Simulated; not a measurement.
# How the lattice of Pt takes up heat

Pt (space group Fm3̄m, No. 225), with a = 3.967 Å. The phonons behind the curve were computed with PBE by density-functional perturbation theory on 4 × 4 × 4 wavevectors (a plane-wave cutoff of 1143 eV and 16 × 16 × 16 k-points).

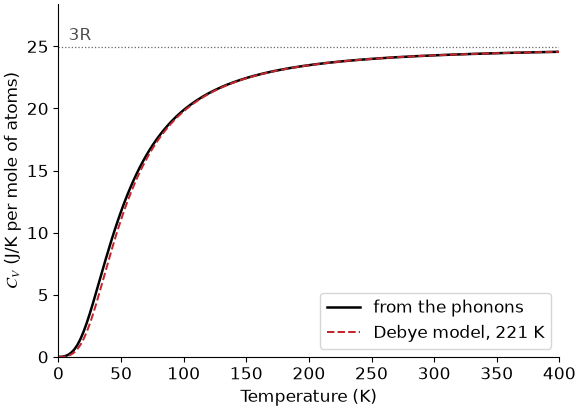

At 300 K the heat capacity is 24.3 J/K per mole of atoms, 97 % of the classical 3R = 24.9. Half of 3R is reached at 53 K and 90 % at 150 K. The highest phonon frequency is 186 cm⁻¹, which corresponds to 268 K: far below that temperature the stiffest modes are hardly excited. The dashed line is a Debye model with 221 K, taken from the second moment of the spectrum. It departs most near 32 K, where it is 1.0 J/K lower than the sum over the computed modes. All of this is harmonic, at constant volume.

Cost of the run (DFPT phonons and electron-phonon coupling, PBE, Pt, 1 atom, k-mesh 16×16×16, cutoff 1142.9 eV, q-mesh 4×4×4): 6.4 min of wall time on 4 threads of Arm Neoverse V2, shared host.
